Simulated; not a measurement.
**Single-point calculation of RuSi16O4F4 (part 1 of 2)**

RuSi16O4F4 (slab, 25 atoms in the cell), computed with DFT PBE+D3(BJ), scalar-relativistic, plane waves, PAW, no spin polarisation.

The structure derives from an entry of the Crystallography Open Database. It belongs to a series of runs on one base structure; here: the whole at its places in the relaxed adsorbed structure. Figures and captions count atoms from 1; the log counts them from 0 in places.

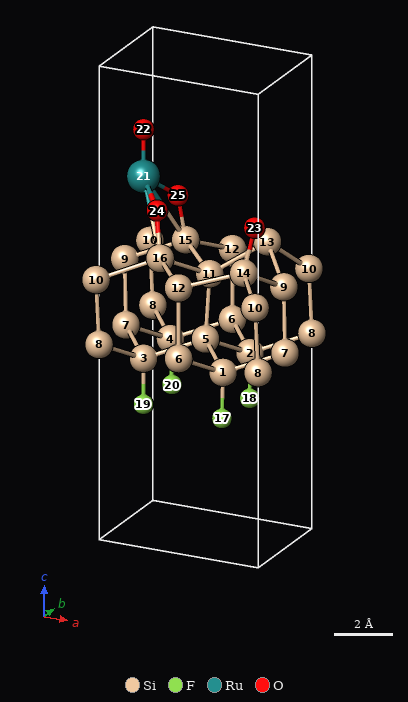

*The structure (ball-and-stick view of the cell of the calculation, with the vacuum cut short, seen slightly off an axis; atoms are numbered from 1 in the order of the input).*

### Key numbers

| quantity | value |
| --- | --- |
| outcome | converged |
| electrons treated | 132 |
| free energy | −21556.5818 eV |
| work function, top face | 5.82 eV |
| work function, bottom face | 6.68 eV |
| Fermi energy | −2.330 eV |
| gap on the k-point mesh | none (metallic) |
| work function (upper face) | 5.82 eV |
| largest force (length of the vector) | 0.977 eV/Å |
| hardware | 4 threads of Intel Xeon @ 2.70GHz, 189 GiB of memory available, shared host |
| wall time | 26 s (CPU time 93 s) |
| peak memory | 2.5 GiB |

### The input
```yaml
crystal:
  lattice:
    - [7.6671877233, 0.0, 0.0]
    - [-3.8335938617, 6.639979344, 0.0]
    - [0.0, 0.0, 25.8606453509]
  atoms:
    - { symbol: Si, position: [0.6666666667, 0.3333333333, 0.3721678198] }
    - { symbol: Si, position: [0.6666666667, 0.8333333333, 0.3721678198] }
    - { symbol: Si, position: [0.1666666667, 0.3333333333, 0.3721678198] }
    - { symbol: Si, position: [0.1666666667, 0.8333333333, 0.3721678198] }
    - { symbol: Si, position: [0.5, 0.5, 0.4024272763] }
    - { symbol: Si, position: [0.5, 0.0, 0.4024272763] }
    - { symbol: Si, position: [0.0, 0.5, 0.4024272763] }
    - { symbol: Si, position: [0.0, 0.0, 0.4024272763] }
    - { symbol: Si, position: [-0.0114709531, 0.5114183882, 0.49153481] }
    - { symbol: Si, position: [-0.0113938354, -0.0224904593, 0.4915238483] }
    - { symbol: Si, position: [0.5225402101, 0.5116341936, 0.4915267519] }
    - { symbol: Si, position: [0.4997610479, 0.0002860712, 0.49856497] }
    - { symbol: Si, position: [0.8332194536, 0.6668124813, 0.5387465491] }
    - { symbol: Si, position: [0.8500807305, 0.1751705806, 0.5228172648] }
    - { symbol: Si, position: [0.3247477223, 0.6499693005, 0.5228404167] }
    - { symbol: Si, position: [0.3247488853, 0.1754341308, 0.5228265536] }
    - { symbol: F, position: [0.6618770393, 0.3253296128, 0.3096079534] }
    - { symbol: F, position: [0.6633910337, 0.8378605408, 0.3096021923] }
    - { symbol: F, position: [0.1666215417, 0.331511275, 0.3095303037] }
    - { symbol: F, position: [0.174556977, 0.8387185909, 0.3096078291] }
    - { symbol: Ru, position: [0.1663870498, 0.3335495424, 0.6201921784] }
    - { symbol: O, position: [0.1667006804, 0.3333231691, 0.6840161038] }
    - { symbol: O, position: [-0.0920262241, 0.2042843384, 0.58521996] }
    - { symbol: O, position: [0.2959462861, 0.2044210108, 0.5852268934] }
    - { symbol: O, position: [0.2957913137, 0.5921498731, 0.5852467878] }
basis:
  ecutwfc: 420
kpoints:
  mp_grid: { grid: [3, 3, 1] }
hamiltonian:
  xc: pbe
  dispersion: d3bj
scf:
  occupations: { method: gaussian, width: 0.05 }
output:
  forces: true
  eigenvalues: true
  write_density: true
  volumetric_format: npy
efield:
  axis: 3
  dipole_correction: true
  ramp_width: 0.04
```

Command:
```bash
dft run input.yaml --threads 4 --pin off --max-ram 10240MiB --backend cpu --events-out ev --progress --plain --runs-dir out
```

### What the program printed
```
Engine: dft, x86_64-unknown-linux-gnu
Pseudopotentials: kind: paw
Pseudopotential: Si, paw, valence charge 4, recommended cutoff 420 eV (normal), Si.paw
Pseudopotential: F, paw, valence charge 7, recommended cutoff 420 eV (normal), F.paw
Pseudopotential: Ru, paw, valence charge 16, recommended cutoff 420 eV (normal), Ru.paw
Pseudopotential: O, paw, valence charge 6, recommended cutoff 420 eV (normal), O.paw
Functional definition: PBE
  parameter kappa = 0.804
  parameter beta = 0.06672455060314922
  exchange = pbe_x(kappa = kappa, mu = beta*pi^2/3)
  correlation = pbe_c(beta = beta)
Crystal: 25 atoms, lattice volume = 1316.565 Å³
Basis set: ecut = 420 eV, 25653 PW (Γ), exchange–correlation on 108×108×360 points (8 copies of the dense FFT grid, shifted against one another)
Bands: 91, of which v1, the nominal top of the filled ones, is band 66 counted from 1 (65 counted from 0)
Symmetry: 1 space group operations
Space group: P1 (ITA 1), of the structure as read, at distance tolerance 1.1e-4 Å
k-points: 5 of 9 (time reversal used)
Non-local potential: Si, projectors of the file, l = 0: 2, l = 1: 2, l = 2: 2
Non-local potential: F, projectors of the file, l = 0: 2, l = 1: 2, l = 2: 1
Non-local potential: Ru, projectors of the file, l = 0: 3, l = 1: 2, l = 2: 2, l = 3: 1
Non-local potential: O, projectors of the file, l = 0: 2, l = 1: 2, l = 2: 1
PAW form: soft (Blöchl's): semilocal exchange-correlation on the pseudo side does not see the compensation charge
PAW one-centre angular grid: Si, 110 points (default); XC on 64 Gauss nodes
PAW one-centre angular grid: F, 110 points (default); XC on 64 Gauss nodes
PAW one-centre angular grid: Ru, 590 points (default); XC on 64 Gauss nodes
PAW one-centre angular grid: O, 110 points (default); XC on 64 Gauss nodes
Initial density: superposition of atomic densities (neutral atoms: chi_scale 0, normalization atom), corrected by the library's trained network
Initial wavefunctions: pseudopotential atomic-orbital guess
Functional: x = pbe(κ = 0.804, μ = 0.2195149727645171), c = pbe(β = 0.06672455060314922)
SCF iter   1: F=—  HF=-21556.688334 eV  |F-HF|=—  |Δ(HF+E_count)|=         —  Δρ=5.65e-3  dr2=9.36e-1  ethr=1.77e-3  p=0.007 e·Å  D=9.82e-4 V/Å  ΔV_dip=-0.03 eV  dr2_dipole=6.71e-2  V_vac-E_F(+/−)=5.84/5.86 eV  ⟨swp⟩=7.8  Hψ=2389  notcnv=0  defer=32
efield: sawtooth ramp at fractional position 0.9768 (placed from the atoms, in the widest stretch of the axis that holds none; the zero of the levels goes with the place), width 0.0400; the density the first Hamiltonian is built on has a dipole p = 0.007 e·Å; the dipole correction subtracts the counter field D = 9.82e-4 V/Å, which shifts the + side's vacuum level by -0.03 eV against the − side's; the planar-averaged density in the ramp window peaks in size at 7.7e-6 e/Å³
preconditioner: auto → LDOS  [insulator: Δε(μ)=0.169 eV  Ē_g=8.097 eV  σ=0.050 eV  W_gap=0.74  n_scr=134 (ndim 8)  ℏωp=10.6 eV  f_vac=0.625  D(μ)=9.75/eV (n_scr^D=38)  ε∞_Penn≈2.7  β→1.0]
SCF iter   2: F=—  HF=-21556.727061 eV  |F-HF|=—  |Δ(HF+E_count)|=   3.87e-2  Δρ=4.76e-3  dr2=1.47e0  ethr=7.09e-4  p=0.447 e·Å  D=6.14e-2 V/Å  ΔV_dip=-1.59 eV  dr2_dipole=4.49e-1  V_vac-E_F(+/−)=5.67/7.25 eV  ⟨swp⟩=4.0  Hψ=935  notcnv=0  defer=97
SCF iter   3: F=—  HF=-21556.576135 eV  |F-HF|=—  |Δ(HF+E_count)|=   1.51e-1  Δρ=1.80e-3  dr2=4.79e-2  ethr=7.09e-4  p=0.266 e·Å  D=3.66e-2 V/Å  ΔV_dip=-0.95 eV  dr2_dipole=2.08e-3  V_vac-E_F(+/−)=5.81/6.76 eV  ⟨swp⟩=2.2  Hψ=557  notcnv=0  defer=97
SCF iter   4: F=—  HF=-21556.579883 eV  |F-HF|=—  |Δ(HF+E_count)|=   3.75e-3  Δρ=9.83e-4  dr2=2.99e-2  ethr=3.63e-5  p=0.236 e·Å  D=3.24e-2 V/Å  ΔV_dip=-0.84 eV  dr2_dipole=1.27e-3  V_vac-E_F(+/−)=5.80/6.64 eV  ⟨swp⟩=2.0  Hψ=660  notcnv=0  defer=97
SCF iter   5: F=—  HF=-21556.580146 eV  |F-HF|=—  |Δ(HF+E_count)|=   2.62e-4  Δρ=4.94e-4  dr2=6.42e-3  ethr=2.27e-5  p=0.233 e·Å  D=3.20e-2 V/Å  ΔV_dip=-0.83 eV  dr2_dipole=6.61e-4  V_vac-E_F(+/−)=5.81/6.64 eV  ⟨swp⟩=1.8  Hψ=362  notcnv=0  defer=97
SCF iter   6: F=—  HF=-21556.580472 eV  |F-HF|=—  |Δ(HF+E_count)|=   3.27e-4  Δρ=1.87e-4  dr2=6.59e-4  ethr=4.86e-6  p=0.243 e·Å  D=3.34e-2 V/Å  ΔV_dip=-0.86 eV  dr2_dipole=1.16e-5  V_vac-E_F(+/−)=5.81/6.68 eV  ⟨swp⟩=2.0  Hψ=557  notcnv=0  defer=97
SCF iter   7: F=—  HF=-21556.580713 eV  |F-HF|=—  |Δ(HF+E_count)|=   2.41e-4  Δρ=9.81e-5  dr2=1.45e-4  ethr=4.99e-7  p=0.242 e·Å  D=3.33e-2 V/Å  ΔV_dip=-0.86 eV  dr2_dipole=2.31e-6  V_vac-E_F(+/−)=5.82/6.68 eV  ⟨swp⟩=2.0  Hψ=521  notcnv=0  defer=97
SCF iter   8: F=—  HF=-21556.580821 eV  |F-HF|=—  |Δ(HF+E_count)|=   1.07e-4  Δρ=6.66e-5  dr2=7.25e-5  ethr=1.10e-7  p=0.242 e·Å  D=3.33e-2 V/Å  ΔV_dip=-0.86 eV  dr2_dipole=1.61e-6  V_vac-E_F(+/−)=5.82/6.68 eV  ⟨swp⟩=2.4  Hψ=625  notcnv=0  defer=97
SCF iter   9: F=—  HF=-21556.581805 eV  |F-HF|=—  |Δ(HF+E_count)|=   9.84e-4  Δρ=3.23e-5  dr2=1.83e-5  ethr=5.49e-8  p=0.242 e·Å  D=3.32e-2 V/Å  ΔV_dip=-0.86 eV  dr2_dipole=4.82e-7  V_vac-E_F(+/−)=5.82/6.68 eV  ⟨swp⟩=2.6  Hψ=712  notcnv=0  defer=97
SCF iter  10: F=—  HF=-21556.581817 eV  |F-HF|=—  |Δ(HF+E_count)|=   1.20e-5  Δρ=1.26e-5  dr2=4.04e-6  ethr=1.38e-8  p=0.242 e·Å  D=3.32e-2 V/Å  ΔV_dip=-0.86 eV  dr2_dipole=3.20e-7  V_vac-E_F(+/−)=5.82/6.68 eV  ⟨swp⟩=2.0  Hψ=561  notcnv=0  defer=97
SCF iter  11: F=—  HF=-21556.581818 eV  |F-HF|=—  |Δ(HF+E_count)|=   1.21e-6  Δρ=4.22e-6  dr2=4.36e-7  ethr=3.06e-9  p=0.242 e·Å  D=3.33e-2 V/Å  ΔV_dip=-0.86 eV  dr2_dipole=1.42e-10  V_vac-E_F(+/−)=5.82/6.68 eV  ⟨swp⟩=2.0  Hψ=590  notcnv=0  defer=97
SCF iter  12: F=—  HF=-21556.581818 eV  |F-HF|=—  |Δ(HF+E_count)|=   2.00e-7  Δρ=2.27e-6  dr2=1.06e-7  ethr=3.30e-10  p=0.242 e·Å  D=3.33e-2 V/Å  ΔV_dip=-0.86 eV  dr2_dipole=3.41e-9  V_vac-E_F(+/−)=5.82/6.68 eV  ⟨swp⟩=2.0  Hψ=578  notcnv=0  defer=97
SCF iter  13: F=-21556.581820 eV  HF=-21556.581820 eV  |F-HF|=4.09e-7  |Δ(HF+E_count)|=   1.30e-6  Δρ=9.55e-7  dr2=2.11e-8  ethr=7.58e-11  p=0.242 e·Å  D=3.33e-2 V/Å  ΔV_dip=-0.86 eV  dr2_dipole=1.38e-9  V_vac-E_F(+/−)=5.82/6.68 eV  ⟨swp⟩=17.8  Hψ=2816  notcnv=0
SCF 1 converged in 13 iterations: F = -21556.581820 eV  dr2 = 2.11e-8
  greatest PAW one-centre occupation: 0.997 electrons in one spin orbital (limit 2), on the Ru atom at site 20 (counted from 0), in its partial waves of l = 0
```

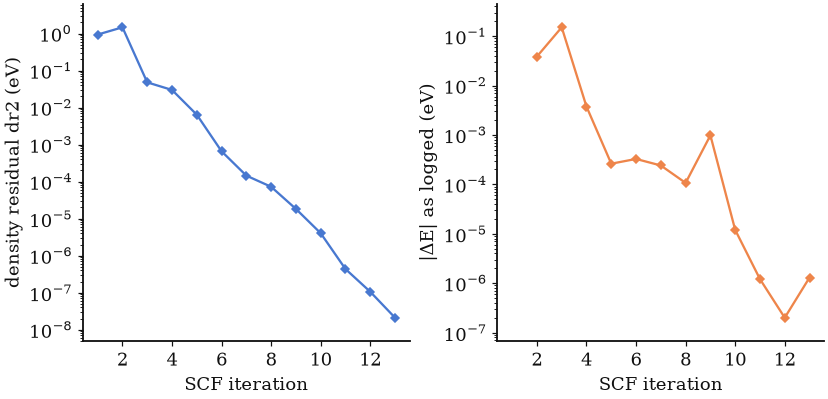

*Convergence of the self-consistent field: density residual dr2 and size of the energy change against the SCF iteration.*

The residual falls almost steadily, with no more than small rises.

```
SCF converged after 13 iterations
Free energy (F): -21556.581820 eV
Harris-Foulkes:  -21556.581820 eV  (|F-HF|=4.09e-7)
Internal energy: -21556.572033 eV  (E = F + TS)
E sigma→0 (E₀):  -21556.576926 eV
Entropy (-TS):   -0.009787 eV (-0.391 meV/atom)
Fermi energy:    -2.329565 eV
Dipole field:    D = 0.033280 V/Å  (p = 0.242138 e·Å, saw-weighted, corrected)
Work function:   Φ+ = 5.8194 eV   Φ− = 6.6801 eV
Levels:          The Fermi level and band energies are counted from a zero that moves with the ramp; work functions are not
--- Per-component energies (eV) ---
  E_band       = -1591.837145
  E_kinetic    = 2677.738330
  E_local      = -56352.932062  (includes V_loc(G=0)·N_el)
  E_nonlocal   = 1242.066350
  E_hartree    = 26631.542850
  E_xc         = -1678.296560
  E_vxc        = -1759.282229  (∫ρ·V_xc dr)
  E_paw        = -13097.384481  (= ΣΔE_a)
  E_vpaw       = -665.668463  (= ΣTr[D̂ρ^β])
  E_aug_tail   = 0.017762  (compensation charges beyond the density's cutoff)
  E_efield     = 0.004029  (sawtooth field / dipole correction)
  E_vefield    = 3.131530  (∫n·V_field dr)
  E_ewald      = 19025.087354
  E_disp       = -4.415605  (pairwise vdW)
  E_smearing   = -0.009787  (= −TS)
  E_closure    = -0.000000  (closes the sum)
  Σ components = -21556.581820   (vs F -21556.581820, Δ=0.00e0)
```
